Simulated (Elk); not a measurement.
# BN: which peaks come from the k-mesh?

Qingsongite (BN), space group F4̄3m (No. 216); a = 3.615 Å. Two runs with PBEsol in Elk differ in the mesh of k-points alone. The plot shows ε₂, with Lorentzian lines of 0.20 eV full width.

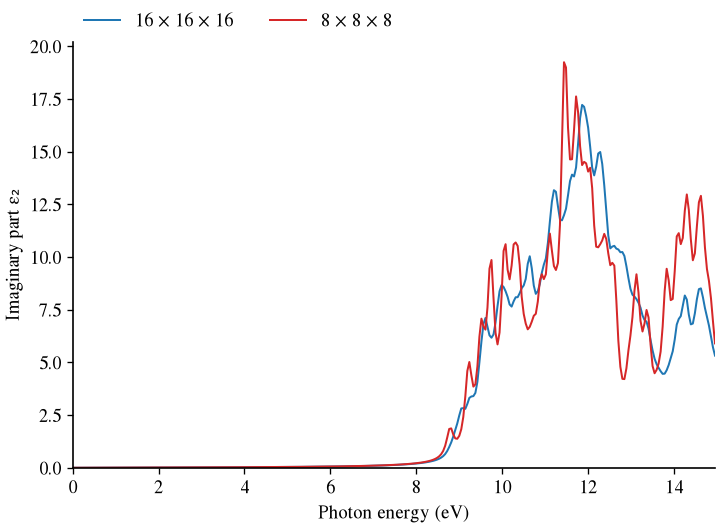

The two curves differ by up to 38 % of the tallest peak. The coarse mesh has peaks at 9.7, 11.5 and 14.3 eV where the fine one gives less than two thirds of the height. With few points each transition shows as a line of its own, so such peaks belong largely to the sampling, not to the crystal. The finer curve still shows ripples too, so it isn't settled either. The dielectric constant ε∞ is less sensitive: 4.72 on the coarse mesh and 4.70 on the fine one.

Values given without a source come from calculations.

Wall times in the study that this comes from, which may hold more runs than are used here (Elk, PBEsol, LAPW, BN, 2 atoms), all on 4 threads of Arm Neoverse V2, shared host:

| run | k-mesh | wall time |
| --- | --- | --- |
| SCF | 16×16×16 | 29 s |
| independent-particle spectrum | 16×16×16 | 2.1 s |
| SCF | 8×8×8 | 3.5 s |
| independent-particle spectrum | 8×8×8 | 0.33 s |

Each time is that of one step. Some steps read the files of earlier runs, which need not all be listed here.
